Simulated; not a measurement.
# C3H5N: single points with varied inputs

Aim: run C3H5N under a spread of inputs, and see what each costs and gives.

Computed with an electronic-structure code, Gaussian basis. Level: the settings change from run to run.

**1. The geometry**

The structure was relaxed beforehand with PBE0-D4 in a triple-zeta def2 set.

SMILES `C=CC=N`, 9 atoms, charge 0, spin multiplicity 1.

Atoms are counted from 1 here; the program's logs count them from 0.

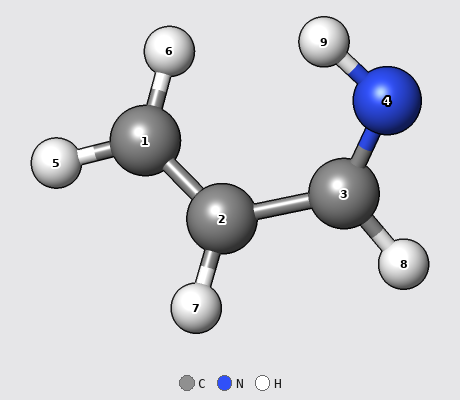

The geometry (carbon grey, nitrogen blue, hydrogen white); atoms are numbered from 1 in the order of the file.

As a file:

```xyz
9
C3H5N
C     1.31096   -0.22398    0.03298
C     0.30399    0.63985   -0.03456
C    -1.10404    0.25217   -0.22092
N    -1.67196   -0.81257    0.16472
H     2.33324    0.10692    0.16895
H     1.14959   -1.29312   -0.06499
H     0.50565    1.70724    0.00881
H    -1.72545    0.97928   -0.75212
H    -1.01357   -1.40199    0.68002
```

**2. PBE0-DH/STO-3G**

Set apart from the defaults: charge -1, multiplicity 2, the search for lower states set to full.

Contents of in.yaml:

```yaml
crystal:
  periodic: [false, false, false]
  atoms:
    - {symbol: C, position_ang: [1.310959, -0.223981, 0.032980]}
    - {symbol: C, position_ang: [0.303990, 0.639849, -0.034556]}
    - {symbol: C, position_ang: [-1.104041, 0.252171, -0.220916]}
    - {symbol: N, position_ang: [-1.671961, -0.812572, 0.164721]}
    - {symbol: H, position_ang: [2.333238, 0.106922, 0.168949]}
    - {symbol: H, position_ang: [1.149587, -1.293122, -0.064993]}
    - {symbol: H, position_ang: [0.505652, 1.707241, 0.008814]}
    - {symbol: H, position_ang: [-1.725449, 0.979280, -0.752120]}
    - {symbol: H, position_ang: [-1.013575, -1.401988, 0.680022]}
basis:
  gaussian: {orbitals: STO-3G}
total_charge: -1
magnetization: {spin_polarized: true, initial_magnetization: 1}
hamiltonian: {xc: {name: PBE0-DH}}
scf: {lower_state_search: full}
output: {forces: true}
```

Run with:

```
dft run in.yaml --threads 2 --pin off --events-out ev --progress --plain --max-ram 4352MiB
```

Log (excerpt; [...] marks lines left out):

```text
Functional definition: PBE0-DH
  name "PBE0-DH"
  cite "Brémond & Adamo, J. Chem. Phys. 135, 024106 (2011) doi:10.1063/1.3604569"
  cite "Perdew, Burke & Ernzerhof, Phys. Rev. Lett. 77, 3865 (1996) doi:10.1103/PhysRevLett.77.3865"
[...]
344 factors; integrals over basis functions are off by at most 4.0e-5 eV
[...]
mean field -4609.76142537 eV, -169.4056077738 hartree, gradient 4.0e-6 eV, S^2 0.782988; 5 other end points of the search recorded, 0 dependent functions left out
4 core orbitals not correlated: weight in the atoms' cores, before any rotation towards them, 1.000 or more for the frozen orbitals, at most 0.000 for the correlated occupied ones
reference -4609.76143469 eV, -169.4056081162 hartree; 12, 11 occupied and 9, 10 virtual orbitals, 344 factors
second order -7.03688937 eV of doubles, -0.00000000 eV of singles
[...]
Total energy: -4610.64104586 eV, -169.4379332306 hartree
Atom 0 at     1.310959    -0.223981     0.032980 Å, force     3.188653    -2.349463     0.562279 eV/Å
Atom 1 at     0.303990     0.639849    -0.034556 Å, force    -4.953779     1.804785    -0.949935 eV/Å
Atom 2 at    -1.104041     0.252171    -0.220916 Å, force     5.377946     5.795927    -0.920581 eV/Å
Atom 3 at    -1.671961    -0.812572     0.164721 Å, force    -5.297114    -5.134912     0.620705 eV/Å
Atom 4 at     2.333238     0.106922     0.168949 Å, force     0.104723    -0.194079     0.140623 eV/Å
Atom 5 at     1.149587    -1.293122    -0.064993 Å, force     0.142574     0.090733     0.018409 eV/Å
Atom 6 at     0.505652     1.707241     0.008814 Å, force     0.165159     0.250146    -0.402693 eV/Å
Atom 7 at    -1.725449     0.979280    -0.752120 Å, force    -0.274146     0.351504     0.204570 eV/Å
Atom 8 at    -1.013575    -1.401988     0.680022 Å, force     1.545984    -0.614642     0.726623 eV/Å
Dipole moment:     0.278539     0.132387     0.036806 e Å
```

Wall time 3.9 s (2 threads of Arm Neoverse V1, shared host).

Largest force 7.960 eV/Å, ⟨S²⟩ 0.783.

**3. SPW92/aug-cc-pVDZ**

Set apart from the defaults: atoms shaken by 0.03 Å.

Contents of in.yaml:

```yaml
crystal:
  periodic: [false, false, false]
  atoms:
    - {symbol: C, position_ang: [1.309730, -0.287698, 0.061113]}
    - {symbol: C, position_ang: [0.286986, 0.599108, 0.012474]}
    - {symbol: C, position_ang: [-1.116675, 0.276160, -0.226295]}
    - {symbol: N, position_ang: [-1.713400, -0.858296, 0.114175]}
    - {symbol: H, position_ang: [2.382933, 0.075524, 0.184276]}
    - {symbol: H, position_ang: [1.154845, -1.350656, -0.040225]}
    - {symbol: H, position_ang: [0.453705, 1.709144, 0.027150]}
    - {symbol: H, position_ang: [-1.724961, 0.947816, -0.754231]}
    - {symbol: H, position_ang: [-0.993696, -1.428449, 0.709808]}
basis:
  gaussian: {orbitals: aug-cc-pVDZ}
hamiltonian: {xc: {name: SPW92}}
output: {forces: true}
```

Launched as before.

Log (excerpt; [...] marks lines left out):

```text
Functional definition: SPW92
  name "SPW92"
  cite "Dirac, Proc. Camb. Phil. Soc. 26, 376 (1930) doi:10.1017/S0305004100016108"
  cite "Slater, Phys. Rev. 81, 385 (1951) doi:10.1103/PhysRev.81.385"
  cite "Perdew & Wang, Phys. Rev. B 45, 13244 (1992) doi:10.1103/PhysRevB.45.13244"
[...]
1242 factors; their error is unknown
[...]
mean field -4639.03534868 eV, -170.4814046128 hartree, gradient 5.7e-5 eV, S^2 0.000000; 0 other end points of the search recorded, 0 dependent functions left out
[...]
reference -4639.03543510 eV, -170.4814077887 hartree; 15, 15 occupied and 122, 122 virtual orbitals, 1242 factors
Total energy: -4639.03543510 eV, -170.4814077887 hartree
Atom 0 at     1.309730    -0.287698     0.061113 Å, force     0.644881     1.807027     0.250787 eV/Å
Atom 1 at     0.286986     0.599108     0.012474 Å, force     0.163863     0.599306    -0.317973 eV/Å
Atom 2 at    -1.116675     0.276160    -0.226295 Å, force     0.389769    -4.203624     1.719485 eV/Å
Atom 3 at    -1.713400    -0.858296     0.114175 Å, force     1.998731     1.177308     0.533250 eV/Å
Atom 4 at     2.382933     0.075524     0.184276 Å, force    -1.117713    -0.391316    -0.061010 eV/Å
Atom 5 at     1.154845    -1.350656    -0.040225 Å, force    -0.182489    -0.834595    -0.121012 eV/Å
Atom 6 at     0.453705     1.709144     0.027150 Å, force     0.347946    -0.534274     0.111299 eV/Å
Atom 7 at    -1.724961     0.947816    -0.754231 Å, force    -1.155965     1.627611    -1.122511 eV/Å
Atom 8 at    -0.993696    -1.428449     0.709808 Å, force    -1.089023     0.752557    -0.992316 eV/Å
Dipole moment:     0.498796     0.233370     0.014530 e Å
```

Run time: 1.6 s. Hardware: 2 threads of Arm Neoverse V1, shared host.

Largest force 4.558 eV/Å, dipole 2.65 D.

**4. RPBE/x2c-TZVPPall**

Contents of in.yaml:

```yaml
crystal:
  periodic: [false, false, false]
  atoms:
    - {symbol: C, position_ang: [1.310959, -0.223981, 0.032980]}
    - {symbol: C, position_ang: [0.303990, 0.639849, -0.034556]}
    - {symbol: C, position_ang: [-1.104041, 0.252171, -0.220916]}
    - {symbol: N, position_ang: [-1.671961, -0.812572, 0.164721]}
    - {symbol: H, position_ang: [2.333238, 0.106922, 0.168949]}
    - {symbol: H, position_ang: [1.149587, -1.293122, -0.064993]}
    - {symbol: H, position_ang: [0.505652, 1.707241, 0.008814]}
    - {symbol: H, position_ang: [-1.725449, 0.979280, -0.752120]}
    - {symbol: H, position_ang: [-1.013575, -1.401988, 0.680022]}
basis:
  gaussian: {orbitals: x2c-TZVPPall}
hamiltonian: {xc: {name: RPBE}}
```

The command is unchanged.

Log:

```text
Functional definition: RPBE
  name "RPBE"
  cite "Hammer, Hansen & Nørskov, Phys. Rev. B 59, 7413 (1999) doi:10.1103/PhysRevB.59.7413"
  cite "Perdew, Burke & Ernzerhof, Phys. Rev. Lett. 77, 3865 (1996) doi:10.1103/PhysRevLett.77.3865"
  parameter kappa = 0.804
  parameter beta = 0.06672455060314922
  exchange = rpbe_x(kappa = kappa, mu = beta*pi^2/3)
  correlation = pbe_c(beta = beta)
990 factors; their error is unknown
mean field evaluation 1: about -4674.7044 eV, gradient 6.8e1 eV
mean field evaluation 2: about -4658.5961 eV, gradient 1.0e2 eV
mean field evaluation 4: about -4685.0844 eV, gradient 1.3e1 eV
mean field evaluation 8: about -4685.4543 eV, gradient 1.1e-1 eV
mean field evaluation 16: about -4685.4285 eV, gradient 1.4e-4 eV
mean field -4685.42849484 eV, -172.1863212877 hartree, gradient 7.3e-5 eV, S^2 0.000000; 0 other end points of the search recorded, 0 dependent functions left out
reference -4685.42853093 eV, -172.1863226142 hartree; 15, 15 occupied and 179, 179 virtual orbitals, 990 factors
Total energy: -4685.42853093 eV, -172.1863226142 hartree
Relativity: scalar
```

Run time: 2.6 s. Hardware: 2 threads of Arm Neoverse V1, shared host.

**5. PBE-QIDH/aug-cc-pVDZ**

This run has charge -1, multiplicity 2, atoms shaken by 0.03 Å, density fitting with cc-pVTZ-jkfit, the search for lower states set to off.

Contents of in.yaml:

```yaml
crystal:
  periodic: [false, false, false]
  atoms:
    - {symbol: C, position_ang: [1.304131, -0.207825, 0.022322]}
    - {symbol: C, position_ang: [0.247811, 0.633509, -0.084567]}
    - {symbol: C, position_ang: [-1.150784, 0.295114, -0.168079]}
    - {symbol: N, position_ang: [-1.694158, -0.780299, 0.145336]}
    - {symbol: H, position_ang: [2.342112, 0.073988, 0.152965]}
    - {symbol: H, position_ang: [1.181233, -1.345667, -0.063570]}
    - {symbol: H, position_ang: [0.508515, 1.747302, 0.054673]}
    - {symbol: H, position_ang: [-1.684830, 0.962032, -0.738963]}
    - {symbol: H, position_ang: [-0.952012, -1.444628, 0.696319]}
basis:
  gaussian: {orbitals: aug-cc-pVDZ, fitting: {mean_field: cc-pVTZ-jkfit}}
total_charge: -1
magnetization: {spin_polarized: true, initial_magnetization: 1}
hamiltonian: {xc: {name: PBE-QIDH}}
scf: {lower_state_search: off}
output: {forces: true}
```

The command is unchanged.

Log (excerpt; [...] marks lines left out):

```text
Functional definition: PBE-QIDH
  name "PBE-QIDH"
  cite "Brémond, Sancho-García, Pérez-Jiménez & Adamo, J. Chem. Phys. 141, 031101 (2014) doi:10.1063/1.4890314"
  cite "Perdew, Burke & Ernzerhof, Phys. Rev. Lett. 77, 3865 (1996) doi:10.1103/PhysRevLett.77.3865"
[...]
466 factors; integrals over basis functions are off by at most 2.0e-1 eV
[...]
mean field -4666.98879440 eV, -171.5086747956 hartree, gradient 7.1e-6 eV, S^2 0.777291; 0 other end points of the search recorded, 0 dependent functions left out
4 core orbitals not correlated: weight in the atoms' cores, before any rotation towards them, 1.000 or more for the frozen orbitals, at most 0.000 for the correlated occupied ones
reference -4666.98881649 eV, -171.5086756073 hartree; 12, 11 occupied and 121, 122 virtual orbitals, 466 factors
second order -18.95312433 eV of doubles, -0.00000000 eV of singles
[...]
Atom 0 at     1.304131    -0.207825     0.022322 Å, force     1.071905    -3.464567     0.272673 eV/Å
Atom 1 at     0.247811     0.633509    -0.084567 Å, force    -0.578712     2.957661     0.284382 eV/Å
Atom 2 at    -1.150784     0.295114    -0.168079 Å, force     4.661185     2.274811    -0.009176 eV/Å
Atom 3 at    -1.694158    -0.780299     0.145336 Å, force    -0.566010    -6.704843     2.737460 eV/Å
Atom 4 at     2.342112     0.073988     0.152965 Å, force     0.070279     0.426926     0.077301 eV/Å
Atom 5 at     1.181233    -1.345667    -0.063570 Å, force    -0.027517     1.593606     0.059289 eV/Å
Atom 6 at     0.508515     1.747302     0.054673 Å, force    -0.574534    -1.404649    -0.651943 eV/Å
Atom 7 at    -1.684830     0.962032    -0.738963 Å, force    -1.964697     2.199952    -1.129748 eV/Å
Atom 8 at    -0.952012    -1.444628     0.696319 Å, force    -2.091899     2.121102    -1.640238 eV/Å
Dipole moment:     0.140748     0.268977    -0.098494 e Å
Checks for a lower state left out: starts, cluster_reference, orbital_swaps, neighbouring_geometries, increment
```

It took 15 s on 2 threads of Arm Neoverse V1, shared host.

Largest force 7.264 eV/Å, ⟨S²⟩ 0.777.

**6. wB97X/def2-TZVP**

Options: atoms shaken by 0.15 Å, high accuracy.

Contents of in.yaml:

```yaml
crystal:
  periodic: [false, false, false]
  atoms:
    - {symbol: C, position_ang: [1.060997, -0.400220, 0.137458]}
    - {symbol: C, position_ang: [0.264955, 0.719549, 0.135761]}
    - {symbol: C, position_ang: [-1.065591, 0.391990, 0.114714]}
    - {symbol: N, position_ang: [-1.396539, -0.830907, 0.105821]}
    - {symbol: H, position_ang: [2.192921, 0.099965, 0.284293]}
    - {symbol: H, position_ang: [1.039126, -1.207153, 0.055218]}
    - {symbol: H, position_ang: [0.290150, 1.760315, 0.202714]}
    - {symbol: H, position_ang: [-1.618166, 1.041748, -0.894687]}
    - {symbol: H, position_ang: [-0.981640, -1.328042, 0.636964]}
basis:
  gaussian: {orbitals: def2-TZVP}
hamiltonian: {xc: {name: wB97X}}
accuracy: high
```

The command is unchanged.

Log (excerpt; [...] marks lines left out):

```text
Functional definition: wB97X
  name "wB97X"
  cite "Chai & Head-Gordon, J. Chem. Phys. 128, 084106 (2008) doi:10.1063/1.2834918"
  cite "Becke, J. Chem. Phys. 107, 8554 (1997) doi:10.1063/1.475007"
[...]
  # The coefficients of nought are those of the uniform gas.
[...]
      + exact_x_lr(omega)
[...]
      + integral(e_c_pw_opposite_spin*poly(b97_u_opposite, 1, cos1, cos2, cos3, cos4))
2830 factors; integrals over basis functions are off by at most 3.8e-9 eV
365 factors; integrals over basis functions are off by at most 1.9e-9 eV
[...]
mean field -4674.93094516 eV, -171.8005434525 hartree, gradient 3.8e-8 eV, S^2 0.000000; 0 other end points of the search recorded, 0 dependent functions left out
reference -4674.93094220 eV, -171.8005433439 hartree; 15, 15 occupied and 139, 139 virtual orbitals, 2830 factors
Total energy: -4674.93094220 eV, -171.8005433439 hartree
```

Wall time 25 s (2 threads of Arm Neoverse V1, shared host); peak memory 0.82 GiB.

(Part 1 of 2 ends here.)
